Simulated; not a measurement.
# Rb2HgN: what a guessed cell relaxes into, part 2 of 3

The task: take a trial cell of Rb2HgN to zero force and stress.

DFT PBE, scalar-relativistic, plane waves, PAW. The steps go on from the part before.

**3. Rough relaxation on the coarse mesh**

The input, input.yaml:

```yaml
crystal:
  lattice:
    - [2.13129624, 1.23050446, 7.91238156]
    - [-2.13129624, 1.23050446, 7.91238156]
    - [0.0, -2.46100892, 7.91238156]
  atoms:
    - { symbol: Rb, position: [0.7346006, 0.7346006, 0.7346006] }
    - { symbol: Rb, position: [0.2653994, 0.2653994, 0.2653994] }
    - { symbol: Hg, position: [0.5, 0.5, 0.5] }
    - { symbol: "N", position: [0.0, 0.0, 0.0] }
basis:
  ecutwfc: 420
kpoints:
  mp_grid: { grid: [6, 6, 6] }
hamiltonian:
  xc: pbe
scf:
  occupations: { method: gaussian, width: 0.1 }
  lower_state_search: "off"
output:
  forces: true
  stress: true
  eigenvalues: true
relax:
  adjacent_minimum: "off"
  f_tol: 0.04
  max_steps: 70
  cell: { stress_tol: 0.4 }
```

The run is started by

```console
dft run input.yaml --threads 1 --pin off --max-ram 2560MiB --backend cpu --events-out ev --progress --plain --runs-dir out
```

The log of the run:

```text
Warning: RAYON_NUM_THREADS=1 ignored (pool sized by the plan → 1); use --threads N
basis.fft_grid_basis auto: the FFT boxes are laid along the combinations [[1, 0, -1], [0, 1, -1], [0, 0, 1]] of the cell's own vectors, 4.263, 4.263 and 8.286 Å long. The dense box has 30×30×60 points. Along the cell's own vectors, as sized, it would have 60×60×60, 4.00 times as many. Of the 12 symmetry operations that the crystal satisfies within crystal.symmetry.tolerance (time reversal apart; of a slab, those that keep its plane) the dense box along the cell's own vectors carries 12, and the one as laid loses 8 of those. basis.fft_grid_basis: typed keeps the cell's own vectors: state it where this run's energies or levels are differenced outside the engine with another run's, or held beside a run that keeps those vectors.
Engine: dft, aarch64-unknown-linux-gnu
Pseudopotentials: kind: paw
Pseudopotential: Rb, paw, valence charge 9, recommended cutoff 420 eV (normal), Rb.paw
Pseudopotential: Hg, paw, valence charge 20, recommended cutoff 420 eV (normal), Hg.paw
Pseudopotential: N, paw, valence charge 5, recommended cutoff 420 eV (normal), N.paw
Functional definition: PBE
  parameter kappa = 0.804
  parameter beta = 0.06672455060314922
  exchange = pbe_x(kappa = kappa, mu = beta*pi^2/3)
  correlation = pbe_c(beta = beta)
Crystal: 4 atoms, lattice volume = 124.505 Å³
Basis set: ecut = 420 eV, 2439 PW (Γ), FFT grids on a1−a3, a2−a3, a3, exchange–correlation on 60×60×120 points (8 copies of the dense FFT grid, shifted against one another)
Bands: 26, of which v1, the nominal top of the filled ones, is band 22 counted from 1 (21 counted from 0)
Symmetry: 12 space group operations
Space group: R-3m (ITA 166), of the structure as read, at distance tolerance 5.0e-5 Å
k-points: 32 of 216
Non-local potential: Rb, projectors of the file, l = 0: 3, l = 1: 2, l = 2: 2
Non-local potential: Hg, projectors of the file, l = 0: 3, l = 1: 2, l = 2: 2, l = 3: 1
Non-local potential: N, projectors of the file, l = 0: 2, l = 1: 2, l = 2: 1
PAW form: soft (Blöchl's): semilocal exchange-correlation on the pseudo side does not see the compensation charge
PAW one-centre angular grid: Rb, 110 points (default); XC on 64 Gauss nodes
PAW one-centre angular grid: Hg, 590 points (default); XC on 64 Gauss nodes
PAW one-centre angular grid: N, 110 points (default); XC on 64 Gauss nodes
Initial density: superposition of atomic densities (neutral atoms: chi_scale 0, normalization atom), corrected by the library's trained network
Initial wavefunctions: pseudopotential atomic-orbital guess
Functional: x = pbe(κ = 0.804, μ = 0.2195149727645171), c = pbe(β = 0.06672455060314922)
SCF iter   1: F=—  HF=-20729.315801 eV  |F-HF|=—  |Δ(HF+E_count)|=         —  Δρ=1.27e-2  dr2=6.17e-1  ethr=1.77e-3  ⟨swp⟩=6.7  Hψ=3764  notcnv=0
preconditioner: auto → LDOS  [metal: Δε(μ)=0.003 eV  Ē_g=10.010 eV  σ=0.100 eV  W_gap=0.02  n_scr=28 (ndim 8)  ℏωp=18.5 eV  f_vac=0.029  D(μ)=13.00/eV (n_scr^D=166)  β→1.0]
SCF iter   2: F=—  HF=-20729.372909 eV  |F-HF|=—  |Δ(HF+E_count)|=   5.71e-2  Δρ=1.97e-2  dr2=1.56e0  ethr=1.43e-3  ⟨swp⟩=3.0  Hψ=1333  notcnv=0  recentre
SCF iter   3: F=—  HF=-20729.264420 eV  |F-HF|=—  |Δ(HF+E_count)|=   1.08e-1  Δρ=4.49e-3  dr2=6.39e-2  ethr=1.43e-3  ⟨swp⟩=3.0  Hψ=1293  notcnv=0
SCF iter   4: F=—  HF=-20729.260318 eV  |F-HF|=—  |Δ(HF+E_count)|=   4.10e-3  Δρ=1.63e-3  dr2=7.79e-3  ethr=1.49e-4  ⟨swp⟩=1.2  Hψ=866  notcnv=0
SCF iter   5: F=—  HF=-20729.260541 eV  |F-HF|=—  |Δ(HF+E_count)|=   2.22e-4  Δρ=1.48e-3  dr2=4.55e-3  ethr=1.81e-5  ⟨swp⟩=2.0  Hψ=1183  notcnv=0
SCF iter   6: F=—  HF=-20729.260998 eV  |F-HF|=—  |Δ(HF+E_count)|=   4.57e-4  Δρ=1.49e-3  dr2=8.19e-3  ethr=1.06e-5  ⟨swp⟩=1.7  Hψ=855  notcnv=0
SCF iter   7: F=—  HF=-20729.260540 eV  |F-HF|=—  |Δ(HF+E_count)|=   4.57e-4  Δρ=8.06e-4  dr2=1.93e-3  ethr=1.06e-5  ⟨swp⟩=1.0  Hψ=833  notcnv=0
SCF iter   8: F=—  HF=-20729.260395 eV  |F-HF|=—  |Δ(HF+E_count)|=   1.45e-4  Δρ=1.42e-4  dr2=2.46e-5  ethr=4.50e-6  ⟨swp⟩=1.0  Hψ=833  notcnv=0
SCF iter   9: F=—  HF=-20729.260403 eV  |F-HF|=—  |Δ(HF+E_count)|=   8.28e-6  Δρ=2.89e-5  dr2=1.10e-6  ethr=5.73e-8  ⟨swp⟩=2.2  Hψ=1190  notcnv=0
SCF iter  10: F=—  HF=-20729.260405 eV  |F-HF|=—  |Δ(HF+E_count)|=   1.19e-6  Δρ=1.09e-5  dr2=1.18e-7  ethr=2.56e-9  ⟨swp⟩=2.0  Hψ=1359  notcnv=0
SCF iter  11: F=-20729.260405 eV  HF=-20729.260405 eV  |F-HF|=3.26e-9  |Δ(HF+E_count)|=   9.91e-8  Δρ=3.30e-6  dr2=2.34e-8  ethr=2.33e-10  ⟨swp⟩=5.5  Hψ=3435  notcnv=0
SCF 1 converged in 11 iterations: F = -20729.260405 eV  dr2 = 2.34e-8
relax step   1: F+E_penalty+E_count = -20729.26040472 eV  Δ(F+E_penalty+E_count) = +0.000e0 eV  max|allowed force component| = 8.615e-1 eV/Å  Δτ_max = 0.0000 Å  P = +2.027 GPa  Ω = 124.505 Å³  (11 SCF iters, dr2 threshold 1.00e-7 eV, accepted)
Crystal: 4 atoms, lattice volume = 128.048 Å³
Basis set: ecut = 420 eV, 2499 PW (Γ), FFT grids on a1−a3, a2−a3, a3, exchange–correlation on 60×60×120 points (8 copies of the dense FFT grid, shifted against one another)
Initial density: handed on by an earlier stage of this run
Initial wavefunctions: those handed on with the density
SCF iter   1: F=—  HF=-20729.804586 eV  |F-HF|=—  |Δ(HF+E_count)|=         —  Δρ=3.03e-2  dr2=1.86e0  ethr=3.10e-3  ⟨swp⟩=6.5  Hψ=3628  notcnv=0
preconditioner: auto → LDOS  [insulator: Δε(μ)=0.097 eV  Ē_g=10.071 eV  σ=0.100 eV  W_gap=0.51  n_scr=28 (ndim 8)  ℏωp=18.3 eV  f_vac=0.043  D(μ)=8.37/eV (n_scr^D=98)  ε∞_Penn≈4.3  β→1.0]
SCF iter   2: F=—  HF=-20730.290316 eV  |F-HF|=—  |Δ(HF+E_count)|=   4.86e-1  Δρ=6.54e-2  dr2=1.16e1  ethr=3.10e-3  ⟨swp⟩=3.0  Hψ=1849  notcnv=0  defer=1  recentre
SCF iter   3: F=—  HF=-20729.591085 eV  |F-HF|=—  |Δ(HF+E_count)|=   6.99e-1  Δρ=1.16e-2  dr2=5.48e-1  ethr=3.10e-3  ⟨swp⟩=3.0  Hψ=1759  notcnv=0
SCF iter   4: F=—  HF=-20729.568587 eV  |F-HF|=—  |Δ(HF+E_count)|=   2.25e-2  Δρ=9.81e-3  dr2=4.00e-1  ethr=1.27e-3  ⟨swp⟩=1.0  Hψ=1088  notcnv=0
SCF iter   5: F=—  HF=-20729.537910 eV  |F-HF|=—  |Δ(HF+E_count)|=   3.07e-2  Δρ=6.76e-3  dr2=1.73e-1  ethr=9.30e-4  ⟨swp⟩=1.0  Hψ=832  notcnv=0
SCF iter   6: F=—  HF=-20729.522736 eV  |F-HF|=—  |Δ(HF+E_count)|=   1.52e-2  Δρ=3.05e-3  dr2=2.43e-2  ethr=4.03e-4  ⟨swp⟩=1.0  Hψ=1080  notcnv=0
SCF iter   7: F=—  HF=-20729.524183 eV  |F-HF|=—  |Δ(HF+E_count)|=   1.45e-3  Δρ=1.67e-3  dr2=8.09e-3  ethr=5.65e-5  ⟨swp⟩=1.9  Hψ=899  notcnv=0
SCF iter   8: F=—  HF=-20729.524384 eV  |F-HF|=—  |Δ(HF+E_count)|=   2.01e-4  Δρ=9.34e-4  dr2=3.65e-3  ethr=1.88e-5  ⟨swp⟩=1.0  Hψ=832  notcnv=0
SCF iter   9: F=—  HF=-20729.524296 eV  |F-HF|=—  |Δ(HF+E_count)|=   8.81e-5  Δρ=6.25e-4  dr2=1.77e-3  ethr=8.49e-6  ⟨swp⟩=1.0  Hψ=832  notcnv=0
SCF iter  10: F=—  HF=-20729.524138 eV  |F-HF|=—  |Δ(HF+E_count)|=   1.58e-4  Δρ=8.00e-5  dr2=2.44e-5  ethr=4.12e-6  ⟨swp⟩=1.0  Hψ=832  notcnv=0
SCF iter  11: F=—  HF=-20729.524134 eV  |F-HF|=—  |Δ(HF+E_count)|=   4.02e-6  Δρ=6.10e-5  dr2=7.92e-6  ethr=5.68e-8  ⟨swp⟩=2.0  Hψ=1341  notcnv=0
SCF iter  12: F=-20729.524133 eV  HF=-20729.524133 eV  |F-HF|=1.98e-8  |Δ(HF+E_count)|=   6.18e-7  Δρ=8.55e-6  dr2=2.00e-7  ethr=9.30e-10  ⟨swp⟩=4.9  Hψ=3714  notcnv=0
SCF 2 converged in 12 iterations: F = -20729.524133 eV  dr2 = 2.00e-7
relax step   2: F+E_penalty+E_count = -20729.52413338 eV  Δ(F+E_penalty+E_count) = -2.637e-1 eV  max|allowed force component| = 2.918e-1 eV/Å  Δτ_max = 0.1992 Å  P = +1.643 GPa  Ω = 128.048 Å³  energy of the carried Pulay correction = -1.711e-3 eV  (12 SCF iters, dr2 threshold 4.00e-7 eV, accepted)
Crystal: 4 atoms, lattice volume = 136.139 Å³
Basis set: ecut = 420 eV, 2691 PW (Γ), FFT grids on a1−a3, a2−a3, a3, exchange–correlation on 60×60×120 points (8 copies of the dense FFT grid, shifted against one another)
iter 1 solved again at ethr=8.22e-4 eV; its pass at ethr=3.10e-3 eV (dr2=3.53e-1 eV) is discarded
SCF iter   1: F=—  HF=-20729.668715 eV  |F-HF|=—  |Δ(HF+E_count)|=         —  Δρ=1.08e-2  dr2=3.52e-1  ethr=8.22e-4  ⟨swp⟩=1.0  Hψ=4558  notcnv=0
preconditioner: auto → LDOS  [metal: Δε(μ)=0.041 eV  Ē_g=9.950 eV  σ=0.100 eV  W_gap=0.22  n_scr=28 (ndim 8)  ℏωp=17.7 eV  f_vac=0.071  D(μ)=10.39/eV (n_scr^D=122)  β→1.0]
SCF iter   2: F=—  HF=-20729.693334 eV  |F-HF|=—  |Δ(HF+E_count)|=   2.46e-2  Δρ=1.72e-2  dr2=6.51e-1  ethr=8.19e-4  ⟨swp⟩=3.0  Hψ=1565  notcnv=0
SCF iter   3: F=—  HF=-20729.630422 eV  |F-HF|=—  |Δ(HF+E_count)|=   6.29e-2  Δρ=5.99e-3  dr2=5.26e-2  ethr=8.19e-4  ⟨swp⟩=1.1  Hψ=1092  notcnv=0
SCF iter   4: F=—  HF=-20729.624125 eV  |F-HF|=—  |Δ(HF+E_count)|=   6.30e-3  Δρ=3.13e-3  dr2=7.71e-3  ethr=1.22e-4  ⟨swp⟩=2.5  Hψ=1330  notcnv=0
SCF iter   5: F=—  HF=-20729.623175 eV  |F-HF|=—  |Δ(HF+E_count)|=   9.50e-4  Δρ=1.02e-3  dr2=2.28e-3  ethr=1.79e-5  ⟨swp⟩=1.4  Hψ=988  notcnv=0
SCF iter   6: F=—  HF=-20729.623149 eV  |F-HF|=—  |Δ(HF+E_count)|=   2.69e-5  Δρ=5.31e-4  dr2=5.81e-4  ethr=5.30e-6  ⟨swp⟩=2.0  Hψ=924  notcnv=0
SCF iter   7: F=—  HF=-20729.623171 eV  |F-HF|=—  |Δ(HF+E_count)|=   2.27e-5  Δρ=2.84e-4  dr2=3.23e-4  ethr=1.35e-6  ⟨swp⟩=2.0  Hψ=1346  notcnv=0
SCF iter   8: F=—  HF=-20729.623160 eV  |F-HF|=—  |Δ(HF+E_count)|=   1.12e-5  Δρ=1.18e-4  dr2=3.06e-5  ethr=7.51e-7  ⟨swp⟩=1.0  Hψ=832  notcnv=0
SCF iter   9: F=—  HF=-20729.623159 eV  |F-HF|=—  |Δ(HF+E_count)|=   1.05e-6  Δρ=4.17e-5  dr2=3.21e-6  ethr=7.12e-8  ⟨swp⟩=1.7  Hψ=854  notcnv=0
SCF iter  10: F=-20729.623158 eV  HF=-20729.623159 eV  |F-HF|=2.54e-7  |Δ(HF+E_count)|=   3.07e-7  Δρ=1.34e-5  dr2=3.57e-7  ethr=9.30e-10  ⟨swp⟩=4.2  Hψ=3321  notcnv=0
the search or the solves at the SCF's close seem to have found levels that the self-consistency loop had missed (the run counts 1). By its estimate they hold under 1e-12 electrons; where the run keeps them, the occupations were computed again with them
SCF 3 converged in 10 iterations: F = -20729.623158 eV  dr2 = 3.57e-7
relax step   3: F+E_penalty+E_count = -20729.62315845 eV  Δ(F+E_penalty+E_count) = -9.903e-2 eV  max|allowed force component| = 2.059e-2 eV/Å  Δτ_max = 0.1184 Å  P = +0.931 GPa  Ω = 136.139 Å³  energy of the carried Pulay correction = -5.444e-3 eV  (10 SCF iters, dr2 threshold 4.00e-7 eV, accepted)
[... 13 lines left out ...]
relax step   4: F+E_penalty+E_count = -20729.65392868 eV  Δ(F+E_penalty+E_count) = -3.077e-2 eV  max|allowed force component| = 4.797e-3 eV/Å  Δτ_max = 0.0396 Å  P = +0.217 GPa  Ω = 144.463 Å³  energy of the carried Pulay correction = -9.051e-3 eV  (8 SCF iters, dr2 threshold 4.00e-7 eV, accepted)
[... 13 lines left out ...]
relax step   5: F+E_penalty+E_count = -20729.65757872 eV  Δ(F+E_penalty+E_count) = -3.650e-3 eV  max|allowed force component| = 3.954e-3 eV/Å  Δτ_max = 0.0159 Å  P = -0.027 GPa  Ω = 147.968 Å³  energy of the carried Pulay correction = -1.050e-2 eV  (8 SCF iters, dr2 threshold 4.00e-7 eV, accepted)
[... 14 lines left out ...]
relax step   6: F+E_penalty+E_count = -20729.65838349 eV  Δ(F+E_penalty+E_count) = -8.048e-4 eV  max|allowed force component| = 1.346e-3 eV/Å  Δτ_max = 0.0055 Å  P = -0.079 GPa  Ω = 148.905 Å³  energy of the carried Pulay correction = -1.089e-2 eV  (9 SCF iters, accepted)
Basis set: ecut = 420 eV, 2921 PW (Γ), FFT grids on a1−a3, a2−a3, a3, exchange–correlation on 60×60×128 points (8 copies of the dense FFT grid, shifted against one another)
Initial wavefunctions: pseudopotential atomic-orbital guess (no wavefunctions were taken with the density)
iter 1 solved again at ethr=8.99e-6 eV; its pass at ethr=3.10e-3 eV (dr2=3.87e-3 eV) is discarded
SCF iter   1: F=—  HF=-20729.674667 eV  |F-HF|=—  |Δ(HF+E_count)|=         —  Δρ=8.48e-4  dr2=8.55e-4  ethr=8.99e-6  ⟨swp⟩=2.3  Hψ=5355  notcnv=0
preconditioner: auto → LDOS  [metal: Δε(μ)=0.040 eV  Ē_g=9.785 eV  σ=0.100 eV  W_gap=0.22  n_scr=30 (ndim 8)  ℏωp=16.9 eV  f_vac=0.110  D(μ)=11.91/eV (n_scr^D=148)  β→1.0]
SCF iter   2: F=—  HF=-20729.684217 eV  |F-HF|=—  |Δ(HF+E_count)|=   9.55e-3  Δρ=3.84e-4  dr2=3.30e-4  ethr=1.99e-6  ⟨swp⟩=2.0  Hψ=1347  notcnv=0
SCF iter   3: F=—  HF=-20729.684173 eV  |F-HF|=—  |Δ(HF+E_count)|=   4.33e-5  Δρ=1.54e-4  dr2=2.62e-5  ethr=7.67e-7  ⟨swp⟩=1.0  Hψ=832  notcnv=0
SCF iter   4: F=—  HF=-20729.684202 eV  |F-HF|=—  |Δ(HF+E_count)|=   2.90e-5  Δρ=9.50e-5  dr2=5.92e-6  ethr=6.10e-8  ⟨swp⟩=1.0  Hψ=832  notcnv=0
SCF iter   5: F=—  HF=-20729.684214 eV  |F-HF|=—  |Δ(HF+E_count)|=   1.18e-5  Δρ=2.96e-5  dr2=7.29e-7  ethr=1.38e-8  ⟨swp⟩=1.2  Hψ=840  notcnv=0
SCF iter   6: F=—  HF=-20729.684211 eV  |F-HF|=—  |Δ(HF+E_count)|=   2.57e-6  Δρ=1.06e-5  dr2=1.62e-7  ethr=1.69e-9  ⟨swp⟩=2.7  Hψ=1264  notcnv=0
SCF iter   7: F=—  HF=-20729.684212 eV  |F-HF|=—  |Δ(HF+E_count)|=   3.67e-8  Δρ=5.68e-6  dr2=7.20e-8  ethr=3.77e-10  ⟨swp⟩=1.8  Hψ=859  notcnv=0
SCF iter   8: F=—  HF=-20729.684212 eV  |F-HF|=—  |Δ(HF+E_count)|=   1.48e-9  Δρ=3.20e-6  dr2=2.62e-8  ethr=1.67e-10  ⟨swp⟩=2.6  Hψ=1069  notcnv=0
SCF iter   9: F=—  HF=-20729.684212 eV  |F-HF|=—  |Δ(HF+E_count)|=   1.54e-9  Δρ=1.50e-6  dr2=7.49e-9  ethr=6.09e-11  ⟨swp⟩=2.1  Hψ=962  notcnv=0
SCF iter  10: F=-20729.684212 eV  HF=-20729.684212 eV  |F-HF|=1.13e-10  |Δ(HF+E_count)|=   1.32e-9  Δρ=2.12e-7  dr2=7.01e-11  ethr=5.95e-12  ⟨swp⟩=4.8  Hψ=2880  notcnv=0
SCF 7 converged in 10 iterations: F = -20729.684212 eV  dr2 = 7.01e-11
relax step   7: F+E_penalty+E_count = -20729.68421153 eV  Δ(F+E_penalty+E_count) = -2.583e-2 eV  max|allowed force component| = 1.250e-3 eV/Å  Δτ_max = 0.0000 Å  P = +0.135 GPa  Ω = 148.905 Å³  stress off target by 3.52e-1 GPa  SCF on the basis re-selected at this cell (its energy is not comparable with the rows above)  (10 SCF iters)
basis re-selected at this cell: Δ(F+E_penalty+E_count) = -2.583e-2 eV, ΔP = +0.214 GPa vs the last step (what re-selecting the basis moved, of the pressure what is left beyond the Pulay correction that the steps carried, after the strain that the cell walked since its last selection, with what the two solves' SCF thresholds leave and, on support functions, any second-order correction that the steps lacked; it is no measure of the basis error at this ecutwfc). The dense FFT grid was sized anew with the basis: this SCF ran on 30×30×64 points, the steps before it on 30×30×60, so part of this shift can come from that change (see relax.cell in the input reference). This SCF's stress stands 3.52e-1 GPa from its target on what of the cell is left free (relax.cell.stress_tol is 4.00e-1 GPa) and its largest allowed force component is 1.25e-3 eV/Å (relax.f_tol is 4.00e-2 eV/Å): within both
SCF converged after 10 iterations
Free energy (F): -20729.684212 eV
Harris-Foulkes:  -20729.684212 eV  (|F-HF|=1.13e-10)
Internal energy: -20729.624738 eV  (E = F + TS)
E sigma→0 (E₀):  -20729.654475 eV
Entropy (-TS):   -0.059474 eV (-14.868 meV/atom)
Fermi energy:    4.813005 eV
--- Per-component energies (eV) ---
  E_band       = -747.788846
  E_kinetic    = 1115.257956
  E_local      = -5211.597148  (includes V_loc(G=0)·N_el)
  E_nonlocal   = 466.027311
  E_hartree    = 2014.717781
  E_xc         = -539.807462
  E_vxc        = -609.572279  (∫ρ·V_xc dr)
  E_paw        = -15308.304891  (= ΣΔE_a)
  E_vpaw       = -537.341288  (= ΣTr[D̂ρ^β])
  E_aug_tail   = 0.001023  (compensation charges beyond the density's cutoff)
  E_ewald      = -3265.919308
  E_smearing   = -0.059474  (= −TS)
  E_closure    = -0.000000  (closes the sum)
  Σ components = -20729.684212   (vs F -20729.684212, Δ=0.00e0)
--- Forces (eV/Å), atoms counted from 1 ---
  atom   1  Rb    -0.00000000     0.00000000    -0.00125034
  atom   2  Rb     0.00000000    -0.00000000     0.00125034
  atom   3  Hg    -0.00000000     0.00000000     0.00000000
  atom   4  N     -0.00000000     0.00000000     0.00000000
  max |Σ_I F_I| component: 8.08e-28 eV/Å
--- Stress (GPa, compression-positive) ---
        0.026876      -0.000000       0.000000
       -0.000000       0.026876      -0.000000
        0.000000      -0.000000       0.351975
  P = ⅓ Tr σ = 0.1352 GPa (1.352 kbar)
--- Band table (eV; the first three rows and the last of 32) ---
  k-point 0: bands = ["-110.5784", "-59.0391", "-59.0226", "-59.0226", "-21.8923", "-21.8036", "-7.0459", "-5.9072", "-5.9072", "-5.8671", "-5.7821", "-5.7821", "-5.4572", "-2.5239", "-2.4716", "-2.4716", "-2.4363", "-2.4363", "-0.3123", "3.8914", "4.6354", "4.6354", "5.9607", "7.7955", "9.6770", "9.6770"]
  k-point 1: bands = ["-110.5784", "-59.0391", "-59.0227", "-59.0226", "-21.8826", "-21.8047", "-7.0698", "-6.0725", "-5.9481", "-5.9239", "-5.8132", "-5.7760", "-5.2765", "-2.5092", "-2.4717", "-2.4496", "-2.4477", "-2.4353", "-0.1084", "4.1011", "4.5813", "4.6905", "6.0220", "7.6926", "8.4696", "9.1289"]
  k-point 2: bands = ["-110.5784", "-59.0391", "-59.0227", "-59.0226", "-21.8602", "-21.8097", "-7.1518", "-6.2643", "-6.0159", "-5.9653", "-5.8362", "-5.7769", "-5.1352", "-2.5175", "-2.4777", "-2.4475", "-2.4395", "-2.3847", "0.4473", "4.2797", "4.7264", "4.7913", "5.6974", "6.3304", "8.4757", "8.9278"]
  k-point 31: bands = ["-110.5784", "-59.0391", "-59.0226", "-59.0226", "-21.8922", "-21.8037", "-7.0398", "-5.9055", "-5.9055", "-5.8915", "-5.7839", "-5.7839", "-5.4407", "-2.5240", "-2.4714", "-2.4714", "-2.4364", "-2.4364", "-0.2966", "4.1968", "4.6411", "4.6411", "5.0231", "9.3073", "9.5563", "9.5563"]
--- Relaxed structure (6 steps of the walk, 6 accepted, 1 SCFs on fresh bases) ---
  F+E_penalty+E_count = -20729.68421153 eV   max|allowed force component| = 1.250e-3 eV/Å   (the final SCF, on the basis selected at the relaxed cell)
  cell:  # Å, volume = 148.9051 Å³
    - [2.225751256165815, 1.2850380868964812, 8.676920550846658]
    - [-2.225751256165815, 1.2850380868964812, 8.676920550846658]
    - [6.464124813623558e-34, -2.5700761737929607, 8.676920550846658]
  atoms:
    - { symbol: Rb, position: [0.7186500835629221, 0.7186500835629221, 0.7186500835629221] }
    - { symbol: Rb, position: [0.2813499164370783, 0.2813499164370783, 0.2813499164370783] }
    - { symbol: Hg, position: [0.5000000000000001, 0.5000000000000001, 0.5000000000000001] }
    - { symbol: N, position: [3.654027262677539e-20, 3.6540272626775436e-20, 3.6540272626774593e-20] }
```

Wall time 53 s (1 thread of Arm Neoverse V1, shared host); peak memory 0.44 GiB.

Relaxation path:

```
step  energy from step 1 (eV/cell)  largest force component (eV/Å)  pressure (GPa)  volume (Å³)
   1                        0.0000                          0.8615            2.03       124.50
   2                       -0.2637                          0.2918            1.64       128.05
   3                       -0.3628                          0.0206            0.93       136.14
   4                       -0.3935                          0.0048            0.22       144.46
   5                       -0.3972                          0.0040           -0.03       147.97
   6                       -0.3980                          0.0013           -0.08       148.91
   7                       -0.4238                          0.0013            0.14       148.91
```

Step 1 is the start. Step 7 repeats the geometry before it on a plane-wave basis chosen anew for that cell, so its energy need not be comparable with the rows above.

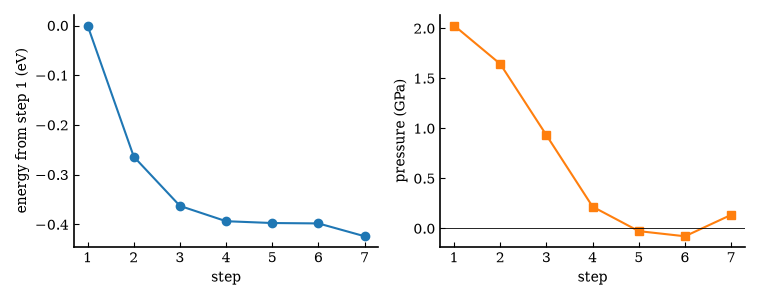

Energy and pressure along the relaxation.

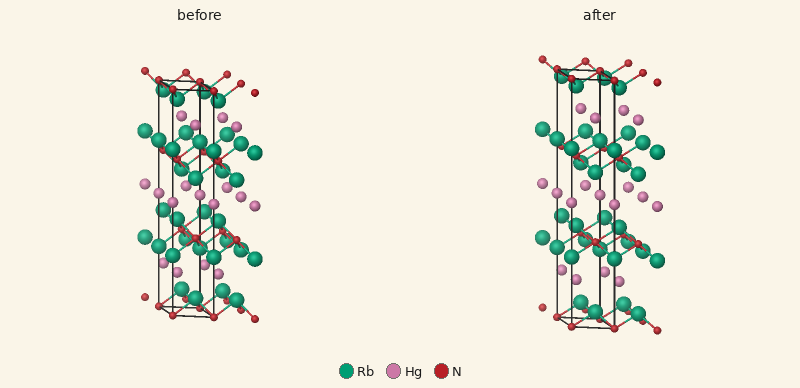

The structure before (left) and after (right) the relaxation, drawn at the same scale.

Lengths and angles in the start's conventional setting:

|  | before | after | change |
| --- | --- | --- | --- |
| a (Å) | 4.263 | 4.452 | +4.4 % |
| b (Å) | 4.263 | 4.452 | +4.4 % |
| c (Å) | 23.737 | 26.031 | +9.7 % |
| volume (Å³/atom) | 31.13 | 37.23 | +19.6 % |
| shortest distance (Å) | 2.942 | 2.905 | -1.3 % |
| space group (0.01 Å) | R-3m | R-3m | same |

Forces and stress were held to the start's 12 operations: a distortion of lower symmetry was not tested.

(Continued in part 3 of 3.)
